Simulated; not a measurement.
## GaP (F-43m): ε∞ against volume, fitted and tested on a withheld row

System: GaP (F-43m), 1 P and 1 Ga in the cell. From the study “Phonons of GaP (F-43m) against volume”.

Method: DFT LDA, scalar-relativistic, plane waves, PAW; PAW set soft_1. Settings shared by all rows: cutoff 420 eV. The PAW files were made for PBE; the program adapts parts of them to the functional of the run, but their partial waves stay those of PBE, an approximation that was not tested in this session. Only the zone centre was solved, so an instability at another wavevector cannot show here.

Each row is one cell with its response, relaxed at fixed volume as far as symmetry leaves anything free; energies are extrapolated to zero smearing, and E0 is that at rest; shape and atoms are relaxed in each cell where symmetry leaves them free.

Results; the value marked ? is withheld:

```tsv
volume (Å³/atom)	ε∞
17.63	10.113
18.022	10.186
18.414	10.274
18.806	10.377
19.197	10.498
19.393	10.565
19.589	10.636
19.981	?
20.373	10.972
20.765	11.173
```

Fit the rows given and predict the ε∞ at volume = 19.981 Å³/atom.

**Law.** No simple law fixes how ε∞ follows the volume; over a few percent its logarithm is smooth, so a cubic in u = ln(V/19.393) is fitted. In symbols, ln ε∞ = c0 + c1 u + c2 u² + c3 u³.

**Fit.** Least squares on 9 rows gives c0 = 2.35748, c1 = 0.64802, c2 = 2.28796 and c3 = 3.13689.

```tsv
volume (Å³/atom)	ln ε∞	computed	fit	computed − fit
17.63	2.3138	10.113	10.1126	0.0004
18.022	2.3210	10.186	10.1862	-0.0002
18.414	2.3296	10.274	10.2740	0.0000
18.806	2.3396	10.377	10.3774	-0.0004
19.197	2.3512	10.498	10.4974	0.0006
19.393	2.3575	10.565	10.5643	0.0007
19.589	2.3642	10.636	10.6359	0.0001
20.373	2.3953	10.972	10.9722	-0.0002
20.765	2.4135	11.173	11.1727	0.0003
```

At u = 0 the slope d ln ε∞ / d ln V is 0.648, so ε∞ rises as the cell expands.

**Prediction.** At volume = 19.981 Å³/atom, the fit gives ln ε∞ = 2.3790, so the law predicts 10.7937. The computed value is 10.793, within one unit of its last digit of the prediction. The row lies between fitted rows, so this is an interpolation.

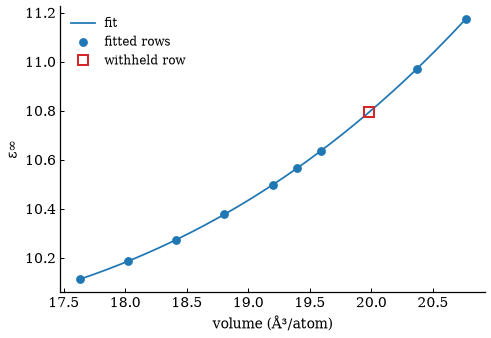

The rows, the fitted law and the withheld row.

Measured cost of this study's runs, whether or not they are used above (LDA, GaP, 2 atoms, cutoff 420 eV), all on 4 threads of Arm Neoverse V1, shared host:

| run | k-mesh | runs | wall time |
| --- | --- | --- | --- |
| cell relaxation | 8×8×8 | 1 | 2.9 s |
| cell relaxation | 12×12×12 | 1 | 2.8 s |
| DFPT phonons and Raman tensors | 12×12×12 | 1 | 1.8 min |
| SCF | 12×12×12 | 9 | 1.1 to 1.2 s each |
| DFPT phonons | 12×12×12 | 9 | 30 to 33 s each |

[Logs are printed without paths, hosts, clocks, repeated set-up lines and the standing remarks that a program may print on its own settings, such as how far it seeks lower states.]

[Hosts, paths, dates, database ids (printed as entryN), source tags and the programs' standing remarks are cut or masked in the printed files.]
